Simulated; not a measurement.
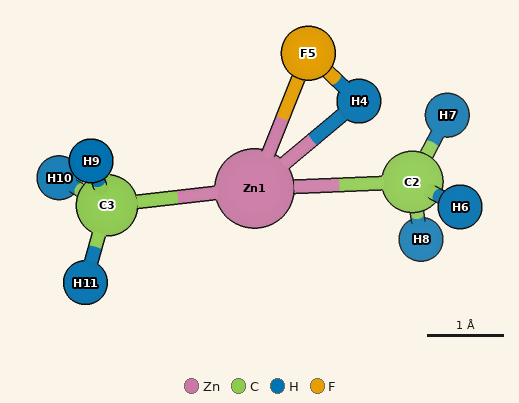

The input geometry (ball-and-stick view, seen at a tilt; atoms are numbered from 1 in the order of the input). Sticks mark near contacts.

## Geometry relaxation, with input and output: C2H7FZn

The run: geometry relaxation of C2H7FZn. Method and program: RKS PBE0-D4/def2-SVP.

The input holds or restrains some coordinates. Forces given for the steps count only the free coordinates. Figures and captions count atoms from 1; the log counts them from 0 in places.

## Input
```yaml
crystal:
  periodic: [false, false, false]
  atoms:
    - {symbol: Zn, position_ang: [-0.002800, -0.335300, -0.005200]}
    - {symbol: C, position_ang: [1.459100, 1.090000, 0.649300]}
    - {symbol: C, position_ang: [-1.373400, -1.740400, -0.489700]}
    - {symbol: H, position_ang: [0.216900, 1.495700, -0.150000]}
    - {symbol: F, position_ang: [-0.724800, 1.584000, -0.694800]}
    - {symbol: H, position_ang: [1.162700, 1.641800, 1.542800]}
    - {symbol: H, position_ang: [1.924600, 1.799400, -0.038000]}
    - {symbol: H, position_ang: [2.289700, 0.453100, 0.967500]}
    - {symbol: H, position_ang: [-2.318300, -1.237400, -0.665400]}
    - {symbol: H, position_ang: [-1.106600, -2.266500, -1.400800]}
    - {symbol: H, position_ang: [-1.527100, -2.484400, 0.284400]}
basis:
  gaussian: {orbitals: def2-SVP}
hamiltonian: {xc: pbe0, dispersion: d4}
relax: {f_tol: 0.04, max_steps: 150, escape_saddle: false, constraints: [{distance: [0, 4]}, {distance: [1, 3]}, {distance: [0, 1]}, {distance: [3, 4]}]}
```

Hardware: 8 threads of Arm Neoverse V2, 23 GiB of memory available, shared host.

Launched with:
```bash
dft run in.yaml --threads 8 --pin off --events-out ev --progress --plain --max-ram 19148MiB
```

## What the program printed
```
Functional definition: PBE0
  name "PBE0"
  cite "Adamo & Barone, J. Chem. Phys. 110, 6158 (1999) doi:10.1063/1.478522"
  cite "Perdew, Burke & Ernzerhof, Phys. Rev. Lett. 77, 3865 (1996) doi:10.1103/PhysRevLett.77.3865"
  parent pbe
  parameter a = 0.25
  parameter kappa = 0.804
  parameter beta = 0.06672455060314922
  exchange = (1 - a)*pbe_x(kappa = kappa, mu = beta*pi^2/3) + a*exact_x
  correlation = pbe_c(beta = beta)
1165 factors; integrals over basis functions are off by at most 2.9e-4 eV
mean field evaluation 1: about -53290.9112 eV, gradient 7.0e1 eV
mean field evaluation 2: about -53285.4083 eV, gradient 8.6e1 eV
mean field evaluation 4: about -53301.4095 eV, gradient 3.1e0 eV
mean field evaluation 8: about -53301.4939 eV, gradient 3.0e-1 eV
mean field evaluation 16: about -53301.4941 eV, gradient 8.5e-5 eV
mean field -53301.49406048 eV, -1958.7937776722 hartree, gradient 8.5e-5 eV, S^2 0.000000; 0 other end points of the search recorded, 0 dependent functions left out
the calculation of the forces begins
reference -53301.49409401 eV, -1958.7937789046 hartree; 29, 29 occupied and 79, 79 virtual orbitals, 1165 factors
relax step   1: F+E_penalty+E_count = -53301.62263159 eV  Δ(F+E_penalty+E_count) = +0.000e0 eV  max|allowed force component| = 1.065e0 eV/Å  Δτ_max = 0.0000 Å  (25 SCF iters, accepted)
  distance Zn 0 - F 4 held at 2.163457 Å   reaction = -1.1473e-1 eV/Å
  distance C 1 - H 3 held at 1.531840 Å   reaction = +1.3128e-2 eV/Å
  distance Zn 0 - C 1 held at 2.144062 Å   reaction = +1.4262e-2 eV/Å
  distance H 3 - F 4 held at 1.091514 Å   reaction = +1.7933e0 eV/Å
these checks for a lower state are left out or cut short: starts, cluster_reference, orbital_swaps, neighbouring_geometries, increment
1165 factors; integrals over basis functions are off by at most 3.0e-4 eV
mean field -53301.61543411 eV, -1958.7982380709 hartree, gradient 1.4e-5 eV, S^2 0.000000; 0 other end points of the search recorded, 0 dependent functions left out
[... from here on the field's lines of each further geometry are left out, up to the last ...]
relax step   2: F+E_penalty+E_count = -53301.74419051 eV  Δ(F+E_penalty+E_count) = -1.216e-1 eV  max|allowed force component| = 4.787e-1 eV/Å  Δτ_max = 0.1805 Å  (30 SCF iters, accepted)
relax step   3: F+E_penalty+E_count = -53301.78502983 eV  Δ(F+E_penalty+E_count) = -4.084e-2 eV  max|allowed force component| = 3.488e-1 eV/Å  Δτ_max = 0.1635 Å  (29 SCF iters, accepted)
relax step   4: F+E_penalty+E_count = -53301.76722682 eV  Δ(F+E_penalty+E_count) = +1.780e-2 eV  max|allowed force component| = 3.744e-1 eV/Å  Δτ_max = 0.2000 Å  (28 SCF iters, rejected (line search))
relax step   5: F+E_penalty+E_count = -53301.80918529 eV  Δ(F+E_penalty+E_count) = -2.416e-2 eV  max|allowed force component| = 1.145e-1 eV/Å  Δτ_max = 0.0982 Å  (28 SCF iters, accepted)
relax step   6: F+E_penalty+E_count = -53301.81980474 eV  Δ(F+E_penalty+E_count) = -1.062e-2 eV  max|allowed force component| = 8.097e-2 eV/Å  Δτ_max = 0.0993 Å  (29 SCF iters, accepted)
relax step   7: F+E_penalty+E_count = -53301.82585412 eV  Δ(F+E_penalty+E_count) = -6.049e-3 eV  max|allowed force component| = 3.033e-1 eV/Å  Δτ_max = 0.1483 Å  (28 SCF iters, accepted)
relax step   8: F+E_penalty+E_count = -53301.83417257 eV  Δ(F+E_penalty+E_count) = -8.318e-3 eV  max|allowed force component| = 1.683e-1 eV/Å  Δτ_max = 0.1999 Å  (27 SCF iters, accepted)
relax step   9: F+E_penalty+E_count = -53301.84076785 eV  Δ(F+E_penalty+E_count) = -6.595e-3 eV  max|allowed force component| = 6.192e-2 eV/Å  Δτ_max = 0.0871 Å  (29 SCF iters, accepted)
the calculation of the forces begins
reference -53301.71418706 eV, -1958.8018671750 hartree; 29, 29 occupied and 79, 79 virtual orbitals, 1165 factors
relax step  10: F+E_penalty+E_count = -53301.84239890 eV  Δ(F+E_penalty+E_count) = -1.631e-3 eV  max|allowed force component| = 2.092e-2 eV/Å  Δτ_max = 0.0372 Å  (30 SCF iters, accepted)
  distance Zn 0 - F 4 held at 2.163457 Å   reaction = +1.9823e-1 eV/Å
  distance C 1 - H 3 held at 1.531840 Å   reaction = -2.3638e-1 eV/Å
  distance Zn 0 - C 1 held at 2.144062 Å   reaction = +5.3255e-1 eV/Å
  distance H 3 - F 4 held at 1.091514 Å   reaction = +9.7889e-1 eV/Å
1165 factors; integrals over basis functions are off by at most 1.0e-3 eV
mean field evaluation 96: about -53301.7142 eV, gradient 6.2e-5 eV
```

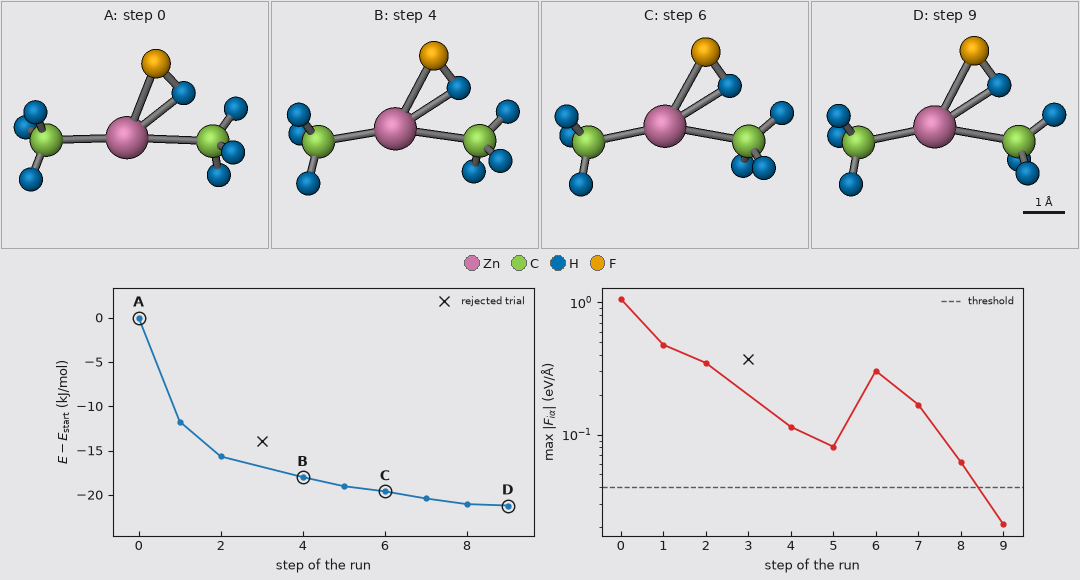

Frames of the restrained relaxation (ball-and-stick view, seen at a tilt) above the curves, on which the letters mark them (the first geometry is step 0 here and step 1 in the log).

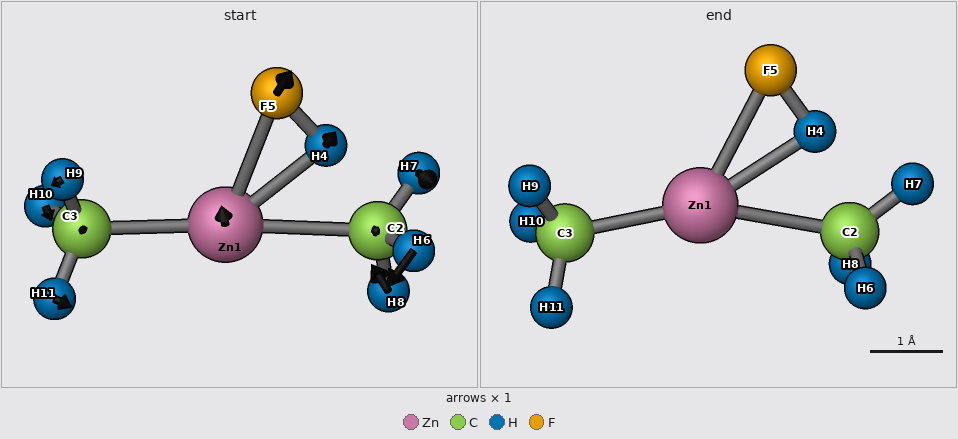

Before (left) and after (right) the restrained relaxation, at one scale (ball-and-stick view, seen at a tilt). The black arrows give the displacements, at true length. After 9 geometry steps the energy has fallen by 21.2 kJ/mol. The largest force component goes from 1.1 to 0.021 eV/Å. The line search rejected the trial step at point 3 (counted from 0) and went back. The largest move after the best rigid fit is that of H6, 0.66 Å. By element the largest moves are H 0.66 Å, F 0.51 Å, Zn 0.33 Å, C 0.12 Å. Among the contacts that change: Zn1–C3 2.022 → 1.939 Å, Zn1–H4 1.850 → 1.912 Å, C3–H11 1.085 → 1.101 Å, C2–H7 1.092 → 1.107 Å. Among the angles that change: C3–Zn1–H4 138.6° → 158.1°, C3–Zn1–F5 108.3° → 127.8°, C2–Zn1–C3 175.9° → 158.0°. (Atoms are counted from 1 in the order of the input.)

```
mean field -53301.71415316 eV, -1958.8018659291 hartree, gradient 1.4e-5 eV, S^2 0.000000; 1 other end points of the search recorded, 0 dependent functions left out
the calculation of the forces begins
reference -53301.71418706 eV, -1958.8018671750 hartree; 29, 29 occupied and 79, 79 virtual orbitals, 1165 factors
Total energy: -53301.84243280 eV, -1958.8065801191 hartree
Atom 0 at    -0.246415    -0.151915    -0.127318 Å, force     0.382265     0.479758     0.111669 eV/Å
Atom 1 at     1.355282     1.039979     0.654321 Å, force    -0.244732    -0.379552    -0.038660 eV/Å
Atom 2 at    -1.358941    -1.718272    -0.390291 Å, force    -0.011449    -0.020924    -0.000454 eV/Å
Atom 3 at     0.370881     1.644210    -0.351856 Å, force    -0.893660     0.235789    -0.779426 eV/Å
Atom 4 at    -0.457232     1.795070    -1.046747 Å, force     0.764664    -0.311289     0.703296 eV/Å
Atom 5 at     1.179465     1.011387     1.741723 Å, force     0.000044    -0.002224     0.002052 eV/Å
Atom 6 at     1.685899     2.073848     0.438298 Å, force    -0.001030    -0.002474     0.005123 eV/Å
Atom 7 at     2.229846     0.408839     0.427751 Å, force     0.005771    -0.001993    -0.003429 eV/Å
Atom 8 at    -2.390484    -1.419313    -0.632993 Å, force    -0.003313    -0.000770    -0.001718 eV/Å
Atom 9 at    -0.981143    -2.332723    -1.222897 Å, force    -0.000719     0.002027     0.001072 eV/Å
Atom 10 at    -1.387157    -2.351111     0.510110 Å, force     0.002160     0.001652     0.000475 eV/Å
Dipole moment:     0.225610    -0.168350     0.236007 e Å
```

## Trajectory as extended XYZ (Å, eV, eV/Å), 10 frames, from step=1 to step=10
```
11
Properties=species:S:1:pos:R:3:forces:R:3 step=1 energy=-53301.62263
Zn   -0.0028   -0.3353   -0.0052   -0.5233  -0.4083  -0.1519
C     1.4591    1.0900    0.6493   -0.3920  -0.6248   0.0093
C    -1.3734   -1.7404   -0.4897    1.0647   0.6717   0.4234
H     0.2169    1.4957   -0.1500   -1.4741   0.5349  -1.0285
F    -0.7248    1.5840   -0.6948    1.4534  -0.0993   0.8492
H     1.1627    1.6418    1.5428   -0.1266   0.2078   0.3230
H     1.9246    1.7994   -0.0380    0.1280   0.2873  -0.3081
H     2.2897    0.4531    0.9675    0.0961  -0.3886  -0.0268
H    -2.3183   -1.2374   -0.6654   -0.4395   0.4036  -0.0641
H    -1.1066   -2.2665   -1.4008    0.2268  -0.2244  -0.4772
H    -1.5271   -2.4844    0.2844   -0.0134  -0.3598   0.4518
11
Properties=species:S:1:pos:R:3:forces:R:3 step=2 energy=-53301.74419
Zn   -0.0830   -0.2874   -0.0371   -0.0660   0.0844   0.0494
C     1.4207    1.0820    0.6414    0.0231  -0.6267   0.1091
C    -1.3392   -1.7466   -0.4725    0.4787   0.3403   0.1684
H     0.2220    1.5755   -0.1747   -1.4176   0.2463  -0.7941
F    -0.7334    1.6684   -0.6944    1.2979  -0.1058   0.6565
H     1.1813    1.6283    1.5680   -0.0064  -0.0330   0.0046
H     1.9524    1.7732   -0.0341    0.0475   0.0144  -0.0128
H     2.1807    0.3178    0.9183   -0.2281   0.1759  -0.1417
H    -2.2997   -1.2515   -0.6637   -0.1525  -0.0069  -0.0373
H    -1.0336   -2.2783   -1.3832    0.0195  -0.0465  -0.0826
H    -1.4682   -2.4814    0.3320    0.0040  -0.0424   0.0805
11
Properties=species:S:1:pos:R:3:forces:R:3 step=3 energy=-53301.78503
Zn   -0.1818   -0.2143   -0.0681    0.3185   0.4394   0.0869
C     1.3913    1.0655    0.6281    0.1093  -0.4915   0.2657
C    -1.3178   -1.7389   -0.4548   -0.1229   0.0203  -0.0735
H     0.2204    1.6459   -0.1711   -1.1559   0.1729  -0.7974
F    -0.7074    1.7769   -0.7309    1.0527  -0.1984   0.6638
H     1.2071    1.5418    1.6128    0.0607  -0.1335  -0.2075
H     1.9689    1.7788    0.0058   -0.0936  -0.1151   0.0799
H     2.1003    0.2204    0.8144   -0.2873   0.3488  -0.1162
H    -2.3194   -1.3332   -0.7063    0.1938  -0.2002   0.0669
H    -0.9485   -2.3094   -1.3271   -0.0576   0.0772   0.1248
H    -1.4131   -2.4338    0.3973   -0.0176   0.0800  -0.0936
11
Properties=species:S:1:pos:R:3:forces:R:3 step=4 energy=-53301.76723 accepted=F
Zn   -0.2145   -0.1593   -0.1016   -0.1983   0.4921   0.2041
C     1.3639    1.0724    0.6657   -0.0963  -0.3734  -0.4420
C    -1.3537   -1.7045   -0.4367    0.1337  -0.2689   0.0693
H     0.2752    1.6489   -0.2448   -0.9204   0.4619  -0.4867
F    -0.6256    1.8350   -0.8324    0.9074  -0.3624   0.5084
H     1.2501    1.4021    1.7069   -0.1427  -0.0732   0.0444
H     1.9341    1.8543    0.1279   -0.0943  -0.0238   0.0284
H     2.0473    0.2095    0.6489    0.2032  -0.0661   0.1213
H    -2.4078   -1.5125   -0.7027    0.1989   0.2940   0.0044
H    -0.9006   -2.2680   -1.2686   -0.0633  -0.0966  -0.0220
H    -1.3683   -2.3778    0.4374    0.0722   0.0165  -0.0296
11
Properties=species:S:1:pos:R:3:forces:R:3 step=5 energy=-53301.80918
Zn   -0.2323   -0.1653   -0.0808    0.2904   0.3696   0.1041
C     1.3764    1.0549    0.6404   -0.1111  -0.4044   0.0464
C    -1.3239   -1.7302   -0.4430   -0.1079  -0.0181  -0.0262
H     0.2518    1.6637   -0.2029   -1.0343   0.2806  -0.7489
F    -0.6554    1.8361   -0.7848    0.9616  -0.3044   0.6505
H     1.2157    1.4544    1.6567    0.0111  -0.0455  -0.0890
H     1.9379    1.8099    0.0588   -0.0407  -0.0036   0.0522
H     2.0876    0.2100    0.7336   -0.1007   0.0936  -0.0410
H    -2.3506   -1.4170   -0.7060    0.1145  -0.0318   0.0336
H    -0.9222   -2.3059   -1.2935    0.0010   0.0295   0.0277
H    -1.3849   -2.4105    0.4215    0.0161   0.0346  -0.0094
11
Properties=species:S:1:pos:R:3:forces:R:3 step=6 energy=-53301.81980
Zn   -0.2594   -0.1412   -0.0944    0.2968   0.4088   0.1029
C     1.3652    1.0472    0.6440   -0.1729  -0.3251  -0.0234
C    -1.3308   -1.7255   -0.4305   -0.0193  -0.0280   0.0274
H     0.2833    1.6750   -0.2403   -0.9764   0.2743  -0.7003
F    -0.6125    1.8604   -0.8357    0.8885  -0.3341   0.6171
H     1.2002    1.3616    1.6886    0.0183  -0.0389  -0.0810
H     1.9100    1.8624    0.1274   -0.0557  -0.0582   0.0779
H     2.0853    0.2082    0.6562   -0.0205   0.0652  -0.0134
H    -2.3663   -1.4555   -0.6921    0.0268   0.0248   0.0063
H    -0.9120   -2.3023   -1.2704    0.0038  -0.0048  -0.0067
H    -1.3630   -2.3902    0.4473    0.0104   0.0159  -0.0068
11
Properties=species:S:1:pos:R:3:forces:R:3 step=7 energy=-53301.82585
Zn   -0.2802   -0.1231   -0.1134    0.3144   0.4151   0.1137
C     1.3526    1.0386    0.6491    0.0255  -0.2407   0.0381
C    -1.3427   -1.7220   -0.4134    0.0466  -0.0161   0.0523
H     0.3194    1.6775   -0.2841   -0.9027   0.2802  -0.6944
F    -0.5496    1.8676   -0.9166    0.8010  -0.3606   0.6260
H     1.1815    1.2262    1.7301    0.0672  -0.0662  -0.3033
H     1.8512    1.9477    0.2335   -0.1619  -0.2767   0.1692
H     2.1204    0.2401    0.5505   -0.1675   0.2262   0.0434
H    -2.3835   -1.4781   -0.6725   -0.0178   0.0408  -0.0089
H    -0.9153   -2.3070   -1.2427   -0.0076  -0.0200  -0.0179
H    -1.3538   -2.3675    0.4795    0.0027   0.0179  -0.0183
11
Properties=species:S:1:pos:R:3:forces:R:3 step=8 energy=-53301.83417
Zn   -0.2642   -0.1434   -0.1111    0.4303   0.4479   0.1509
C     1.3575    1.0281    0.6598   -0.3386  -0.4875  -0.0959
C    -1.3565   -1.7217   -0.3990   -0.0185   0.0120  -0.0154
H     0.3722    1.6654   -0.3248   -1.1041   0.1715  -0.8272
F    -0.4799    1.8223   -0.9887    0.8562  -0.2942   0.6968
H     1.1902    1.0934    1.7460    0.0160   0.0036  -0.0037
H     1.7011    2.0274    0.3387    0.1683   0.0968   0.0754
H     2.2085    0.3535    0.4681   -0.0034   0.0562   0.0090
H    -2.3889   -1.4395   -0.6587    0.0056  -0.0096   0.0040
H    -0.9526   -2.3254   -1.2275   -0.0072   0.0007  -0.0010
H    -1.3875   -2.3601    0.4972   -0.0045   0.0026   0.0069
11
Properties=species:S:1:pos:R:3:forces:R:3 step=9 energy=-53301.84077
Zn   -0.2421   -0.1597   -0.1147    0.3404   0.4867   0.0798
C     1.3586    1.0427    0.6529   -0.1666  -0.3375  -0.0043
C    -1.3629   -1.7198   -0.3960    0.0270  -0.0230   0.0213
H     0.3622    1.6421   -0.3444   -0.9083   0.2377  -0.7702
F    -0.4777    1.7882   -1.0260    0.7949  -0.2996   0.6971
H     1.1870    1.0479    1.7416   -0.0098  -0.0378  -0.0005
H     1.7114    2.0656    0.4164   -0.0619  -0.0087  -0.0322
H     2.2312    0.4025    0.4428   -0.0192  -0.0325   0.0046
H    -2.3928   -1.4223   -0.6469    0.0072   0.0232   0.0035
H    -0.9772   -2.3311   -1.2275   -0.0001  -0.0004   0.0049
H    -1.3978   -2.3560    0.5019   -0.0035  -0.0080  -0.0041
11
Properties=species:S:1:pos:R:3:forces:R:3 step=10 energy=-53301.84240
Zn   -0.2464   -0.1519   -0.1273    0.3823   0.4798   0.1117
C     1.3553    1.0400    0.6543   -0.2447  -0.3796  -0.0387
C    -1.3589   -1.7183   -0.3903   -0.0114  -0.0209  -0.0005
H     0.3709    1.6442   -0.3519   -0.8937   0.2358  -0.7794
F    -0.4572    1.7951   -1.0467    0.7647  -0.3113   0.7033
H     1.1795    1.0114    1.7417    0.0000  -0.0022   0.0021
H     1.6859    2.0738    0.4383   -0.0010  -0.0025   0.0051
H     2.2298    0.4088    0.4278    0.0058  -0.0020  -0.0034
H    -2.3905   -1.4193   -0.6330   -0.0033  -0.0008  -0.0017
H    -0.9811   -2.3327   -1.2229   -0.0007   0.0020   0.0011
H    -1.3872   -2.3511    0.5101    0.0022   0.0017   0.0005
```

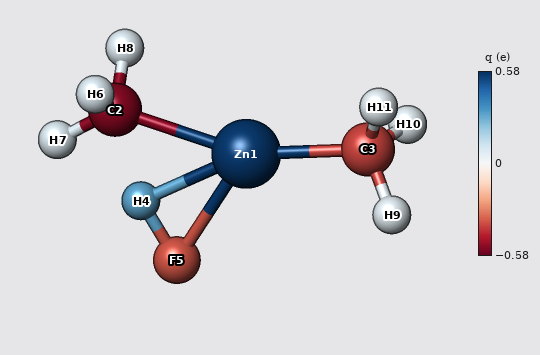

Mulliken charges, as the colour of each atom (ball-and-stick view, seen at a tilt; atoms are numbered from 1 in the order of the input). By element: Zn +0.55, C −0.52 to −0.39, H +0.06 to +0.31 and F −0.36 e.

## Summary

| quantity | value |
| --- | --- |
| outcome | converged under the restraints of the input |
| total energy | −53301.8424 eV |
| mean-field energy | −53301.7142 eV |
| dispersion energy | −0.1282 eV |
| SCF solution under orbital rotations | stable |
| largest force (length of the vector) at the end, held atoms and coordinates included | 1.209 eV/Å |
| dipole moment | 1.76 D |
| wall time | 12 s (CPU time 73 s) |
| peak memory | 0.25 GiB |
